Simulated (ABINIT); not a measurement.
# Quasiparticle gap of CsPbI2Br (P4/mmm) in ABINIT, part 2 of 3

How does a plane-wave GW calculation on CsPbI2Br (P4/mmm) run from the first input to the gap?

ABINIT 10.8.3; PBE and many-body steps on it, plane waves. Known limits of the many-body steps: not at the basis limit; no spin-orbit coupling; coarse k mesh.

So far. Step 2 (Ground state): The gap is direct, at (0.500, 0.500, 0.500).

**3. Bands along the symmetry lines**

Level of this step: DFT, PBE, plane waves, norm-conserving pseudopotentials (ABINIT).

Levels along a band path, at the cheap level, show where the edges lie and whether the meshes to come will hold them.

run.abi

```
acell 3*1.0 Angstrom
rprim 
  6.375296000000 0.000000000000 0.000000000000
  0.000000000000 6.375296000000 0.000000000000
  0.000000000000 0.000000000000 5.962220000000
ntypat 4
znucl 55 82 53 35
natom 5
typat 1 2 3 3 4
xred 
  0.500000000000 0.500000000000 0.500000000000
  0.000000000000 0.000000000000 0.000000000000
  0.000000000000 0.500000000000 0.000000000000
  0.500000000000 0.000000000000 0.000000000000
  0.000000000000 0.000000000000 0.500000000000
pp_dirpath "pseudos"
pseudos "Cs.upf, Pb.upf, I.upf, Br.upf"
ecut 34
iscf -2
irdden 1
kptopt 0
nkpt 75
kpt 
  0.00000000 0.00000000 0.00000000
  0.00000000 0.06250000 0.00000000
  0.00000000 0.12500000 0.00000000
  0.00000000 0.18750000 0.00000000
  0.00000000 0.25000000 0.00000000
  0.00000000 0.31250000 0.00000000
  0.00000000 0.37500000 0.00000000
  0.00000000 0.43750000 0.00000000
  0.00000000 0.50000000 0.00000000
  0.06250000 0.50000000 0.00000000
  0.12500000 0.50000000 0.00000000
  0.18750000 0.50000000 0.00000000
  0.25000000 0.50000000 0.00000000
  0.31250000 0.50000000 0.00000000
  0.37500000 0.50000000 0.00000000
  0.43750000 0.50000000 0.00000000
  0.50000000 0.50000000 0.00000000
  0.43750000 0.43750000 0.00000000
  0.37500000 0.37500000 0.00000000
  0.31250000 0.31250000 0.00000000
  0.25000000 0.25000000 0.00000000
  0.18750000 0.18750000 0.00000000
  0.12500000 0.12500000 0.00000000
  0.06250000 0.06250000 0.00000000
  0.00000000 0.00000000 0.00000000
  0.00000000 0.00000000 0.06250000
  0.00000000 0.00000000 0.12500000
  0.00000000 0.00000000 0.18750000
  0.00000000 0.00000000 0.25000000
  0.00000000 0.00000000 0.31250000
  0.00000000 0.00000000 0.37500000
  0.00000000 0.00000000 0.43750000
  0.00000000 0.00000000 0.50000000
  0.00000000 0.06250000 0.50000000
  0.00000000 0.12500000 0.50000000
  0.00000000 0.18750000 0.50000000
  0.00000000 0.25000000 0.50000000
  0.00000000 0.31250000 0.50000000
  0.00000000 0.37500000 0.50000000
  0.00000000 0.43750000 0.50000000
  0.00000000 0.50000000 0.50000000
  0.06250000 0.50000000 0.50000000
  0.12500000 0.50000000 0.50000000
  0.18750000 0.50000000 0.50000000
  0.25000000 0.50000000 0.50000000
  0.31250000 0.50000000 0.50000000
  0.37500000 0.50000000 0.50000000
  0.43750000 0.50000000 0.50000000
  0.50000000 0.50000000 0.50000000
  0.43750000 0.43750000 0.50000000
  0.37500000 0.37500000 0.50000000
  0.31250000 0.31250000 0.50000000
  0.25000000 0.25000000 0.50000000
  0.18750000 0.18750000 0.50000000
  0.12500000 0.12500000 0.50000000
  0.06250000 0.06250000 0.50000000
  0.00000000 0.00000000 0.50000000
  0.00000000 0.50000000 0.00000000
  0.00000000 0.50000000 0.06250000
  0.00000000 0.50000000 0.12500000
  0.00000000 0.50000000 0.18750000
  0.00000000 0.50000000 0.25000000
  0.00000000 0.50000000 0.31250000
  0.00000000 0.50000000 0.37500000
  0.00000000 0.50000000 0.43750000
  0.00000000 0.50000000 0.50000000
  0.50000000 0.50000000 0.00000000
  0.50000000 0.50000000 0.06250000
  0.50000000 0.50000000 0.12500000
  0.50000000 0.50000000 0.18750000
  0.50000000 0.50000000 0.25000000
  0.50000000 0.50000000 0.31250000
  0.50000000 0.50000000 0.37500000
  0.50000000 0.50000000 0.43750000
  0.50000000 0.50000000 0.50000000
istwfk *1
nband 56
nbdbuf 2
tolwfr 1e-08
nstep 40
prtwf 0
prtvol 0
indata_prefix "in"
outdata_prefix "out"
tmpdata_prefix "tmp"
```

Launch:

```bash
> OMP_NUM_THREADS=1 mpirun -n 8 abinit run.abi > log
```

Numbers of over 12 decimals in the logs are rounded to 6 here.

The log of the run:

```text
.Version 10.8.3 of ABINIT. v10.8.2 released Aug 2026.

 Symmetries : space group P4/m m m (#123); Bravais tP (primitive tetrag.)
[... echo of the input left out ...]
== DATASET  1 ==================================================================
-   mpi_nproc: 8, omp_nthreads: 1 (-1 if OMP is not activated)

--- !DatasetInfo
iteration_state: {dtset: 1, }
dimensions: {natom: 5, nkpt: 75, mband: 56, nsppol: 1, nspinor: 1, nspden: 1, mpw: 15544, }
cutoff_energies: {ecut:  34.0, pawecutdg:  -1.0, }
electrons: {nelect:   9.80000000E+01, charge:   0.00000000E+00, occopt:   1.00000000E+00, tsmear:   1.00000000E-02, }

 Real(R)+Recip(G) space primitive vectors, cartesian coordinates (Bohr,Bohr^-1):
 R(1)= 12.0475634  0.0000000  0.0000000  G(1)=  0.0830043  0.0000000  0.0000000
 R(2)=  0.0000000 12.0475634  0.0000000  G(2)=  0.0000000  0.0830043  0.0000000
 R(3)=  0.0000000  0.0000000 11.2669629  G(3)=  0.0000000  0.0000000  0.0887551
 Unit cell volume ucvol=  1.6353296E+03 bohr^3
 Angles (23,13,12)=  9.00000000E+01  9.00000000E+01  9.00000000E+01 degrees

 getcut: wavevector=  0.0000  0.0000  0.0000  ngfft=  64  64  60
         ecut(hartree)=     34.000   => boxcut(ratio)=   2.02384

--- Pseudopotential description ------------------------------------------------
- Cs Generated using ONCVPSP code by D. R. Hamann
- 55.00000   9.00000  171031                  znucl, zion, pspdat
12 -101130 3 -1 2414                          pspcod,pspxc,lmax,lloc,mmax
     nproj     2     2     2     2
  pspatm : epsatm=   22.81663564
         --- l  ekb(1:nproj) -->
             0    6.176104    0.756334
             1    6.263084    0.786397
             2    3.737592    0.906929
[...]
pspatm: atomic psp has been read  and splines computed

- Pb Generated using ONCVPSP code by D. R. Hamann
- 82.00000  22.00000  220131                  znucl, zion, pspdat
12 -101130 3 -1 1692                          pspcod,pspxc,lmax,lloc,mmax
     nproj     2     2     2     1
  pspatm : epsatm=   27.21822286
         --- l  ekb(1:nproj) -->
[...]
3    9.337611
 pspatm: atomic psp has been read  and splines computed

- I Generated using ONCVPSP code by D. R. Hamann
- 53.00000  25.00000  220131                  znucl, zion, pspdat
12 -101130 3 -1 1188                          pspcod,pspxc,lmax,lloc,mmax
     nproj     2     2     2     2
  pspatm : epsatm=   25.72445091
         --- l  ekb(1:nproj) -->
[...]
pspatm: atomic psp has been read  and splines computed

- Br Generated using ONCVPSP code by D. R. Hamann
- 35.00000  17.00000  171031                  znucl, zion, pspdat
12 -101130 2 -1 1098                          pspcod,pspxc,lmax,lloc,mmax
     nproj     2     2     2     0
  pspatm : epsatm=   32.00824270
         --- l  ekb(1:nproj) -->
[...]
pspatm: atomic psp has been read  and splines computed

[...]
2.7489E-01  2.7923E-01
 Non-SCF case, kpt   75 (  0.50000  0.50000  0.50000), residuals and eigenvalues=
[...]
9.3537E-03  2.4756E-02  3.6109E-02  5.1168E-02  5.1168E-02  5.6194E-02
  8.7920E-02  1.4249E-01  1.4249E-01  1.4902E-01  2.4229E-01  2.7423E-01
  2.7423E-01  2.7836E-01

--- !ResultsGS
iteration_state: {dtset: 1, }
comment   : Summary of ground state results
lattice_vectors:
- [ 12.0475634,   0.0000000,   0.0000000, ]
- [  0.0000000,  12.0475634,   0.0000000, ]
- [  0.0000000,   0.0000000,  11.2669629, ]
lattice_lengths: [  12.04756,   12.04756,   11.26696, ]
lattice_angles: [ 90.000,  90.000,  90.000, ] # degrees, (23, 13, 12)
lattice_volume:   1.6353296E+03
convergence: {deltae:  0.000E+00, res2:  0.000E+00, residm:  9.993E-09, diffor:  0.000E+00, }
etotal    :  -9.93789175E+02
entropy   :   0.00000000E+00
fermie    :   8.79201502E-02
cartesian_stress_tensor: null
pressure_GPa: null
xred      :
- [  5.0000E-01,   5.0000E-01,   5.0000E-01, Cs]
- [  0.0000E+00,   0.0000E+00,   0.0000E+00, Pb]
- [  0.0000E+00,   5.0000E-01,   0.0000E+00,  I]
- [  5.0000E-01,   0.0000E+00,   0.0000E+00,  I]
- [  0.0000E+00,   0.0000E+00,   5.0000E-01, Br]
cartesian_forces: null
force_length_stats: {min: null, max: null, mean: null, }

 Integrated electronic density in atomic spheres:
 ------------------------------------------------
 Atom  Sphere_radius  Integrated_density
[...]
================================================================================

 ----iterations are completed or convergence reached----

 Mean square residual over all n,k,spin=   63.827E-10; max=  99.929E-10
 reduced coordinates (array xred) for    5 atoms
[...]
0.500000000000      0.000000000000      0.000000000000
       0.000000000000      0.000000000000      0.500000000000

 cartesian coordinates (angstrom) at end:
    1      3.187648     3.187648     2.981110
    2      0.000000     0.000000     0.000000
    3      0.000000     3.187648     0.000000
    4      3.187648     0.000000     0.000000
    5      0.000000     0.000000     2.981110
 length scales=  1.889726125908  1.889726125908  1.889726125908 bohr
              =  1.000000000000  1.000000000000  1.000000000000 angstroms
 prteigrs : about to open file out_EIG
 Eigenvalues (hartree) for nkpt=  75  k points:
 kpt#   1, nband= 56, wtk=  1.00000, kpt=  0.0000  0.0000  0.0000 (reduced coord)
[...]
kpt#   2, nband= 56, wtk=  1.00000, kpt=  0.0000  0.0625  0.0000 (reduced coord)
[...]
kpt#   3, nband= 56, wtk=  1.00000, kpt=  0.0000  0.1250  0.0000 (reduced coord)
[...]
kpt#  74, nband= 56, wtk=  1.00000, kpt=  0.5000  0.5000  0.4375 (reduced coord)
[...]
kpt#  75, nband= 56, wtk=  1.00000, kpt=  0.5000  0.5000  0.5000 (reduced coord)
[...]
0.00519    0.00519    0.00935    0.02476    0.03611    0.05117    0.05117    0.05619
   0.08792    0.14249    0.14249    0.14902    0.24229    0.27423    0.27423    0.27836

== END DATASET(S) ==============================================================
================================================================================

 -outvars: echo values of variables after computation  --------
            nband          56
             nkpt          75
          spgroup         123
 [... the other variables as echoed above ...]

 Calculation completed.
```

Run time: 5.7 min. Hardware: 8 MPI ranks of Intel Xeon Platinum 8488C (Sapphire Rapids), shared host; peak memory 1.8 GiB.

Numbers from this step:

```
gap                        : 1.485 eV
k of the valence top       : 0.5, 0.5, 0.5
k of the conduction bottom : 0.5, 0.5, 0.5
least direct gap           : 1.485 eV
```

The gap is 1.485 eV, as in the run before at this level.

Electronic bands along the path, in eV, zero at the top of the highest filled band:

| point | band 46 | band 47 | band 48 | band 49 | band 50 | band 51 | band 52 | band 53 |
| --- | --- | --- | --- | --- | --- | --- | --- | --- |
| Γ | -1.31 | -1.30 | -1.27 | -1.27 | 3.16 | 4.06 | 4.46 | 4.66 |
| X | -1.53 | -1.47 | -1.36 | -0.94 | 2.27 | 4.43 | 5.00 | 5.01 |
| M | -1.53 | -1.42 | -0.89 | -0.50 | 1.93 | 1.93 | 4.80 | 5.31 |
| Γ | -1.31 | -1.30 | -1.27 | -1.27 | 3.16 | 4.06 | 4.46 | 4.66 |
| Z | -1.50 | -1.36 | -1.36 | -1.16 | 2.56 | 4.89 | 4.90 | 5.18 |
| R | -1.66 | -1.63 | -1.03 | -0.50 | 1.90 | 2.15 | 4.82 | 5.15 |
| A | -1.00 | -1.00 | -0.86 | 0.00 | 1.48 | 1.48 | 1.66 | 4.20 |
| Z | -1.50 | -1.36 | -1.36 | -1.16 | 2.56 | 4.89 | 4.90 | 5.18 |
| jump to X | -1.53 | -1.47 | -1.36 | -0.94 | 2.27 | 4.43 | 5.00 | 5.01 |
| R | -1.66 | -1.63 | -1.03 | -0.50 | 1.90 | 2.15 | 4.82 | 5.15 |
| jump to M | -1.53 | -1.42 | -0.89 | -0.50 | 1.93 | 1.93 | 4.80 | 5.31 |
| A | -1.00 | -1.00 | -0.86 | 0.00 | 1.48 | 1.48 | 1.66 | 4.20 |

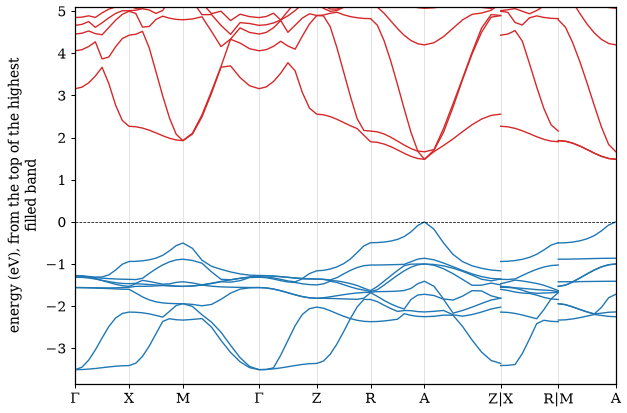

Electronic bands along the path; lines of filled and empty bands in two colours.

**4. Empty states on the mesh, 2×2×2 mesh, 162 bands**

The sums over transitions need many empty states on a uniform mesh; this step solves for them.

run.abi

```
acell 3*1.0 Angstrom
rprim 
  6.375296000000 0.000000000000 0.000000000000
  0.000000000000 6.375296000000 0.000000000000
  0.000000000000 0.000000000000 5.962220000000
ntypat 4
znucl 55 82 53 35
natom 5
typat 1 2 3 3 4
xred 
  0.500000000000 0.500000000000 0.500000000000
  0.000000000000 0.000000000000 0.000000000000
  0.000000000000 0.500000000000 0.000000000000
  0.500000000000 0.000000000000 0.000000000000
  0.000000000000 0.000000000000 0.500000000000
pp_dirpath "pseudos"
pseudos "Cs.upf, Pb.upf, I.upf, Br.upf"
ecut 34
ngkpt 2 2 2
nshiftk 1
shiftk 0 0 0
kptopt 1
chksymbreak 0
iscf -2
irdden 1
istwfk *1
nband 162
nbdbuf 14
tolwfr 1e-09
nstep 60
prtvol 0
indata_prefix "in"
outdata_prefix "out"
tmpdata_prefix "tmp"
```

The log of the run:

```text
.Version 10.8.3 of ABINIT. v10.8.2 released Aug 2026.

 Symmetries : space group P4/m m m (#123); Bravais tP (primitive tetrag.)
[... echo of the input left out ...]
== DATASET  1 ==================================================================
-   mpi_nproc: 8, omp_nthreads: 1 (-1 if OMP is not activated)
-    --> not optimal distribution: autoparal keyword recommended in input file <--

--- !DatasetInfo
iteration_state: {dtset: 1, }
dimensions: {natom: 5, nkpt: 6, mband: 162, nsppol: 1, nspinor: 1, nspden: 1, mpw: 15544, }
cutoff_energies: {ecut:  34.0, pawecutdg:  -1.0, }
electrons: {nelect:   9.80000000E+01, charge:   0.00000000E+00, occopt:   1.00000000E+00, tsmear:   1.00000000E-02, }

 Real(R)+Recip(G) space primitive vectors, cartesian coordinates (Bohr,Bohr^-1):
 R(1)= 12.0475634  0.0000000  0.0000000  G(1)=  0.0830043  0.0000000  0.0000000
 R(2)=  0.0000000 12.0475634  0.0000000  G(2)=  0.0000000  0.0830043  0.0000000
 R(3)=  0.0000000  0.0000000 11.2669629  G(3)=  0.0000000  0.0000000  0.0887551
 Unit cell volume ucvol=  1.6353296E+03 bohr^3
 Angles (23,13,12)=  9.00000000E+01  9.00000000E+01  9.00000000E+01 degrees

 getcut: wavevector=  0.0000  0.0000  0.0000  ngfft=  64  64  60
         ecut(hartree)=     34.000   => boxcut(ratio)=   2.02384

--- Pseudopotential description ------------------------------------------------
- Cs Generated using ONCVPSP code by D. R. Hamann
- 55.00000   9.00000  171031                  znucl, zion, pspdat
12 -101130 3 -1 2414                          pspcod,pspxc,lmax,lloc,mmax
     nproj     2     2     2     2
  pspatm : epsatm=   22.81663564
         --- l  ekb(1:nproj) -->
             0    6.176104    0.756334
             1    6.263084    0.786397
             2    3.737592    0.906929
[...]
pspatm: atomic psp has been read  and splines computed

- Pb Generated using ONCVPSP code by D. R. Hamann
- 82.00000  22.00000  220131                  znucl, zion, pspdat
12 -101130 3 -1 1692                          pspcod,pspxc,lmax,lloc,mmax
     nproj     2     2     2     1
  pspatm : epsatm=   27.21822286
         --- l  ekb(1:nproj) -->
[...]
3    9.337611
 pspatm: atomic psp has been read  and splines computed

- I Generated using ONCVPSP code by D. R. Hamann
- 53.00000  25.00000  220131                  znucl, zion, pspdat
12 -101130 3 -1 1188                          pspcod,pspxc,lmax,lloc,mmax
     nproj     2     2     2     2
  pspatm : epsatm=   25.72445091
         --- l  ekb(1:nproj) -->
[...]
pspatm: atomic psp has been read  and splines computed

- Br Generated using ONCVPSP code by D. R. Hamann
- 35.00000  17.00000  171031                  znucl, zion, pspdat
12 -101130 2 -1 1098                          pspcod,pspxc,lmax,lloc,mmax
     nproj     2     2     2     0
  pspatm : epsatm=   32.00824270
         --- l  ekb(1:nproj) -->
[...]
6.14E-10  5.00E-10  8.31E-10  2.65E-10  3.47E-10  5.17E-10  5.62E-10  3.09E-10
  3.62E-10  3.55E-10  4.01E-10  4.08E-10  1.77E-10  2.79E-10  2.96E-10  9.12E-10
  1.34E-10  3.56E-10  5.04E-10  1.59E-10  6.59E-10  7.39E-10  5.66E-10  3.04E-10
[...]
2.80E-05  1.77E-04
 -6.3550E+00 -6.3550E+00 -5.0411E+00 -4.3988E+00 -4.3988E+00 -4.3956E+00
 -4.3956E+00 -4.3954E+00 -4.3954E+00 -2.8984E+00 -2.8984E+00 -2.8981E+00
 -2.1167E+00 -2.1150E+00 -2.1150E+00 -2.1105E+00 -2.1105E+00 -1.5268E+00
[...]
1.1329E+00  1.1375E+00  1.1387E+00  1.1670E+00  1.1670E+00  1.1724E+00
  1.1855E+00  1.1855E+00  1.2015E+00  1.2069E+00  1.2104E+00  1.2143E+00
 prteigrs : prtvol=0 or 1, do not print more k-points.

--- !ResultsGS
iteration_state: {dtset: 1, }
comment   : Summary of ground state results
lattice_vectors:
- [ 12.0475634,   0.0000000,   0.0000000, ]
- [  0.0000000,  12.0475634,   0.0000000, ]
- [  0.0000000,   0.0000000,  11.2669629, ]
lattice_lengths: [  12.04756,   12.04756,   11.26696, ]
lattice_angles: [ 90.000,  90.000,  90.000, ] # degrees, (23, 13, 12)
lattice_volume:   1.6353296E+03
convergence: {deltae:  0.000E+00, res2:  0.000E+00, residm:  9.980E-10, diffor:  0.000E+00, }
etotal    :  -9.93789175E+02
entropy   :   0.00000000E+00
fermie    :   8.79201502E-02
cartesian_stress_tensor: null
pressure_GPa: null
xred      :
- [  5.0000E-01,   5.0000E-01,   5.0000E-01, Cs]
- [  0.0000E+00,   0.0000E+00,   0.0000E+00, Pb]
- [  0.0000E+00,   5.0000E-01,   0.0000E+00,  I]
- [  5.0000E-01,   0.0000E+00,   0.0000E+00,  I]
- [  0.0000E+00,   0.0000E+00,   5.0000E-01, Br]
cartesian_forces: null
force_length_stats: {min: null, max: null, mean: null, }

 Integrated electronic density in atomic spheres:
 ------------------------------------------------
 Atom  Sphere_radius  Integrated_density
[...]
================================================================================

 ----iterations are completed or convergence reached----

 Mean square residual over all n,k,spin=   58.787E-11; max=  99.795E-11
 reduced coordinates (array xred) for    5 atoms
[...]
0.500000000000      0.000000000000      0.000000000000
       0.000000000000      0.000000000000      0.500000000000

 cartesian coordinates (angstrom) at end:
    1      3.187648     3.187648     2.981110
    2      0.000000     0.000000     0.000000
    3      0.000000     3.187648     0.000000
    4      3.187648     0.000000     0.000000
    5      0.000000     0.000000     2.981110
 length scales=  1.889726125908  1.889726125908  1.889726125908 bohr
              =  1.000000000000  1.000000000000  1.000000000000 angstroms
 prteigrs : about to open file out_EIG
 Eigenvalues (hartree) for nkpt=   6  k points:
 kpt#   1, nband=162, wtk=  0.12500, kpt=  0.0000  0.0000  0.0000 (reduced coord)
[...]
1.08022    1.08701    1.09630    1.09774    1.09774    1.10511    1.13288    1.13755
   1.13874    1.16697    1.16698    1.17244    1.18548    1.18550    1.20147    1.20693
   1.21043    1.21430
 prteigrs : prtvol=0 or 1, do not print more k-points.

== END DATASET(S) ==============================================================
================================================================================

 -outvars: echo values of variables after computation  --------
            nband         162
             nkpt           6
          spgroup         123
 [... the other variables as echoed above ...]

 Calculation completed.
```

Run time: 3 min. Hardware: 8 MPI ranks; peak memory 1 GiB.

This step gave:

| Property | Result |
| --- | --- |
| gap | 1.485 eV |
| k of the valence top | 0.5, 0.5, 0.5 |
| k of the conduction bottom | 0.5, 0.5, 0.5 |
| least direct gap | 1.485 eV |
| k points computed | 6 |
| lowest point of the top converged band, above the valence top | 26.73 eV |

On this mesh the gap is 1.485 eV.

(Part 2 of 3 ends here.)

[Paths, hosts, dates, memory and timing lines, banners, echoed tables and standing remarks are left out of the program output.]

[Logs are printed without paths, hosts, clocks, repeated set-up lines and the standing remarks that a program may print on its own settings, such as how far it seeks lower states.]

[Runs of the session that timed out or met a known fault of the program may be left out.]

[Hosts, paths, dates, database ids (printed as entryN), source tags and the programs' standing remarks are cut or masked in the printed files.]

[G0W0 gaps are taken among the corrected bands and points alone; a level outside them can change the order at an edge.]

[Where the unnamed code stands beside ABINIT at settings called matched, ABINIT's density can come from a denser mesh and the files from another edition; pairs whose starting gaps differed by over 0.03 eV were left out, so agreement reads better than it is.]
